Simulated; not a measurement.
# Single-point calculation of SiO2

SiO2 (I-42d, 6 atoms in the cell), computed with DFT, PBE, plane waves, PAW, no spin polarisation.

The structure derives from a Materials Project entry.

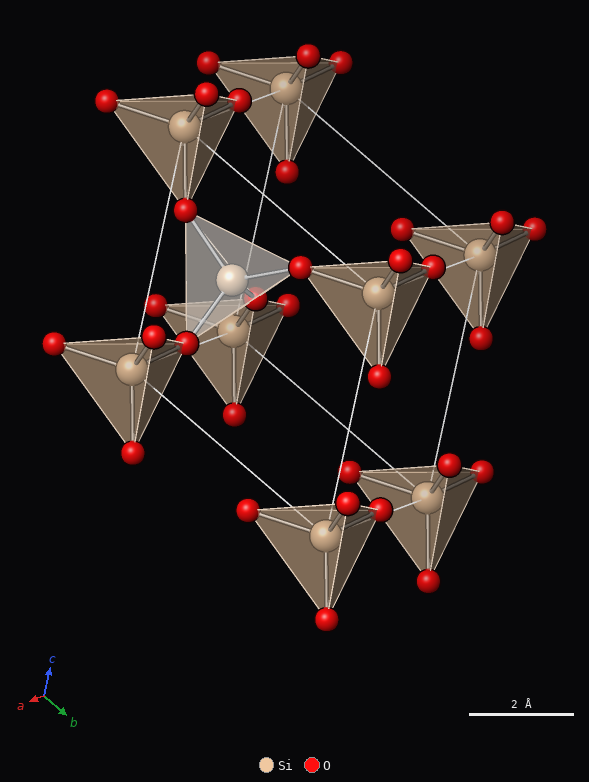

*The structure (polyhedral view of the cell of the calculation, seen slightly off an axis; polyhedra are completed across the faces of the cell). An atom can appear more than once, as a periodic image.*

Input:
```yaml
crystal:
  lattice:
    - [-2.5131482304, 2.5131482304, 3.6858647803]
    - [2.5131482304, -2.5131482304, 3.6858647803]
    - [2.5131482304, 2.5131482304, -3.6858647803]
  atoms:
    - { symbol: Si, position: [0.0, 0.0, 0.0] }
    - { symbol: Si, position: [0.75, 0.25, 0.5] }
    - { symbol: O, position: [0.375, 0.2174794929, 0.3424794929] }
    - { symbol: O, position: [0.9674794929, 0.625, 0.8424794929] }
    - { symbol: O, position: [0.7825205071, 0.125, 0.1575205071] }
    - { symbol: O, position: [0.875, 0.0325205071, 0.6575205071] }
basis:
  ecutwfc: 420
kpoints:
  mp_grid: { grid: [6, 6, 6] }
hamiltonian:
  xc: pbe
scf:
  occupations: { method: gaussian, width: 0.005 }
  algorithm: direct_min
  lower_state_search: "off"
output:
  forces: true
  eigenvalues: true
  stress: true
```

Run on 8 threads of Arm Neoverse V2, 24 GiB of memory available, shared host.

Run as:
```bash
dft run input.yaml --threads 8 --pin off --max-ram 16384MiB --backend cpu --events-out ev --progress --plain --runs-dir out
```

The program's output:
```
Engine: dft, aarch64-unknown-linux-gnu
Pseudopotentials: kind: paw
Pseudopotential: Si, paw, valence charge 4, recommended cutoff 420 eV (normal), Si.paw
Pseudopotential: O, paw, valence charge 6, recommended cutoff 420 eV (normal), O.paw
Functional definition: PBE
  parameter kappa = 0.804
  parameter beta = 0.06672455060314922
  exchange = pbe_x(kappa = kappa, mu = beta*pi^2/3)
  correlation = pbe_c(beta = beta)
Crystal: 6 atoms, lattice volume = 93.118 Å³
Basis set: ecut = 420 eV, 1849 PW (Γ), exchange–correlation on 72×72×72 points (8 copies of the dense FFT grid, shifted against one another)
Bands: 22, of which v1, the nominal top of the filled ones, is band 16 counted from 1 (15 counted from 0)
Symmetry: 8 space group operations
Space group: I-42d (ITA 122), of the structure as read, at distance tolerance 4.5e-5 Å
k-points: 30 of 216 (time reversal used)
Non-local potential: Si, projectors of the file, l = 0: 2, l = 1: 2, l = 2: 2
Non-local potential: O, projectors of the file, l = 0: 2, l = 1: 2, l = 2: 1
PAW form: soft (Blöchl's): semilocal exchange-correlation on the pseudo side does not see the compensation charge
PAW one-centre angular grid: Si, 110 points (default); XC on 64 Gauss nodes
PAW one-centre angular grid: O, 110 points (default); XC on 64 Gauss nodes
Initial density: superposition of atomic densities (neutral atoms: chi_scale 0, normalization atom), corrected by the library's trained network
Initial wavefunctions: pseudopotential atomic-orbital guess
Functional: x = pbe(κ = 0.804, μ = 0.2195149727645171), c = pbe(β = 0.06672455060314922)
SCF iter   1: F=—  HF=-3548.207146 eV  |F-HF|=—  |Δ(HF+E_count)|=         —  Δρ=8.73e-4  dr2=1.63e-4  ethr=1.77e-3  ⟨swp⟩=10.6  Hψ=3765  notcnv=0
preconditioner: auto → none  [insulator: Δε(μ)=5.734 eV  Ē_g=16.433 eV  σ=0.005 eV  W_gap=1.00  n_scr=14 (ndim 8)  ℏωp=21.8 eV  f_vac=0.264  D(μ)=0.00/eV (n_scr^D=0)  ε∞_Penn≈2.8]
SCF iter   2: F=—  HF=-3548.209474 eV  |F-HF|=—  |Δ(HF+E_count)|=   2.33e-3  Δρ=3.90e-4  dr2=7.91e-5  ethr=5.09e-7  ⟨swp⟩=6.7  Hψ=2817  notcnv=0  defer=42
SCF iter   3: F=—  HF=-3548.209456 eV  |F-HF|=—  |Δ(HF+E_count)|=   1.82e-5  Δρ=1.78e-4  dr2=1.99e-5  ethr=2.47e-7  ⟨swp⟩=4.2  Hψ=1908  notcnv=0  defer=13
iter 4 solved again at ethr=1.15e-10 eV; its pass at ethr=6.22e-8 eV (dr2=3.69e-8 eV) is discarded
SCF iter   4: F=—  HF=-3548.209449 eV  |F-HF|=—  |Δ(HF+E_count)|=   6.73e-6  Δρ=7.65e-6  dr2=4.02e-8  ethr=1.15e-10  ⟨swp⟩=3.3  Hψ=2800  notcnv=0  defer=3
SCF iter   5: F=-3548.209449 eV  HF=-3548.209449 eV  |F-HF|=8.10e-10  |Δ(HF+E_count)|=   1.36e-8  Δρ=1.35e-6  dr2=9.96e-10  ethr=1.15e-10  ⟨swp⟩=3.1  Hψ=1323  notcnv=0  defer=2
SCF 1 converged in 5 iterations: F = -3548.209449 eV  dr2 = 9.96e-10
  Residual-converged pass: ⟨swp⟩=3.0  Hψ=1339  notcnv=0  max |occ|·‖R‖ = 6.3e-6 eV (tolerance 6.7e-6 eV)  dr2=1.10e-9  dr2_onsite=9.99e-11  max |Δocc| = 0.0e0
  greatest PAW one-centre occupation: 0.861 electrons in one spin orbital (limit 2), on the O atom at site 5 (counted from 0), in its partial waves of l = 0
SCF converged after 5 iterations
Stability not checked: this state was not tested for a lower state beside it, because a direct minimisation reached the state, and no test of it is asked (direct_minimisation; see scf.lower_state_search)
Free energy (F): -3548.209449 eV
Harris-Foulkes:  -3548.209449 eV  (|F-HF|=8.10e-10)
Internal energy: -3548.209449 eV  (E = F + TS)
E sigma→0 (E₀):  -3548.209449 eV
Fermi energy:    3.400613 eV
--- Per-component energies (eV) ---
  E_band       = -195.915762
  E_kinetic    = 802.618192
  E_local      = -2380.291135  (includes V_loc(G=0)·N_el)
  E_nonlocal   = 239.673050
  E_hartree    = 884.050451
  E_xc         = -407.745484
  E_vxc        = -473.151621  (∫ρ·V_xc dr)
  E_paw        = -1662.199302  (= ΣΔE_a)
  E_vpaw       = -152.873982  (= ΣTr[D̂ρ^β])
  E_aug_tail   = 0.010370  (compensation charges beyond the density's cutoff)
  E_ewald      = -1024.325592
  E_smearing   = -0.000000  (= −TS)
  E_closure    = -0.000000  (closes the sum)
  Σ components = -3548.209449   (vs F -3548.209449, Δ=0.00e0)
--- Forces (eV/Å), atoms counted from 1 ---
  atom   1  Si     0.00000000    -0.00000000    -0.00000000
  atom   2  Si     0.00000000     0.00000000     0.00000000
  atom   3  O     -0.00287765    -0.00000000     0.00000000
  atom   4  O     -0.00000000    -0.00287765    -0.00000000
  atom   5  O     -0.00000000     0.00287765     0.00000000
  atom   6  O      0.00287765     0.00000000    -0.00000000
  max |Σ_I F_I| component: 1.21e-17 eV/Å
--- Stress (GPa, compression-positive) ---
        0.014272       0.000000       0.000000
        0.000000       0.014272       0.000000
        0.000000       0.000000       0.042263
  P = ⅓ Tr σ = 0.0236 GPa (0.236 kbar)
--- Band table (eV; the first three rows and the last of 30) ---
  k-point 0: bands = ["-18.5488", "-16.5477", "-16.5477", "-16.4886", "-8.6710", "-4.9309", "-4.9309", "-4.6772", "-1.9287", "-1.5163", "-1.0549", "-1.0549", "-1.0043", "-0.1284", "0.5316", "0.5316", "6.2697", "9.2704", "10.7773", "10.8399", "10.8399", "12.4336"]
  k-point 1: bands = ["-18.4408", "-16.7227", "-16.5529", "-16.5012", "-8.3887", "-5.1680", "-4.8013", "-4.5526", "-1.9979", "-1.4319", "-1.3529", "-1.1031", "-1.0663", "-0.0938", "0.4479", "0.4498", "6.8304", "9.5834", "10.1290", "10.6890", "11.6176", "12.0411"]
  k-point 2: bands = ["-18.1328", "-17.1563", "-16.5600", "-16.5300", "-7.6504", "-5.7877", "-4.5001", "-4.3492", "-2.1366", "-1.8042", "-1.3944", "-1.3778", "-0.8836", "-0.1331", "0.2567", "0.2859", "8.1485", "9.9655", "10.0184", "10.7179", "11.7454", "11.8549"]
  k-point 29: bands = ["-17.6618", "-17.6618", "-16.5779", "-16.5779", "-6.5297", "-6.5297", "-4.3803", "-4.3803", "-1.8952", "-1.8952", "-1.5207", "-1.5207", "-0.8987", "-0.8987", "0.1965", "0.1965", "9.2707", "9.2707", "10.7265", "10.7265", "11.8398", "11.8398"]
```

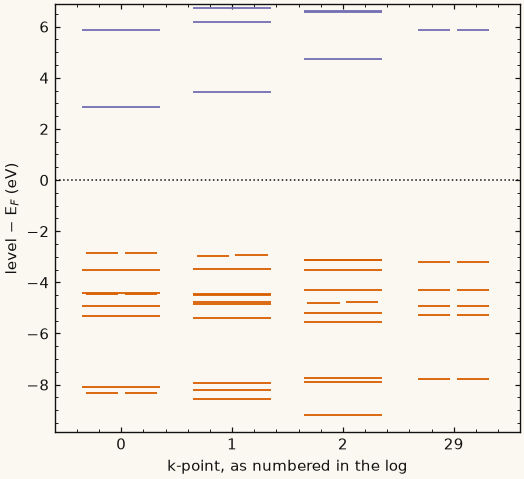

*Kohn–Sham levels near the Fermi level (dotted) at the few k-points that the log prints; levels within 0.02 eV of each other stand side by side.*

Among these points the highest filled and lowest empty levels are 5.74 eV apart, which is the gap on the mesh.

Summary:

| quantity | value |
| --- | --- |
| outcome | converged |
| space group (tolerance 0.01 Å) | I-42d (122) |
| electrons treated | 32 |
| free energy | −3548.2094 eV |
| Fermi energy | 3.401 eV |
| gap on the k-point mesh | 5.74 eV |
| pressure | 0.02 GPa |
| largest force (length of the vector) | 0.003 eV/Å |
| wall time | 1.8 s (CPU time 12 s) |
| peak memory | 0.42 GiB |

Notes:

Settings chosen away from the usual ones: scf.occupations.width set to 0.005 (from 0.02); scf.algorithm set to direct_min; scf.lower_state_search set to off.
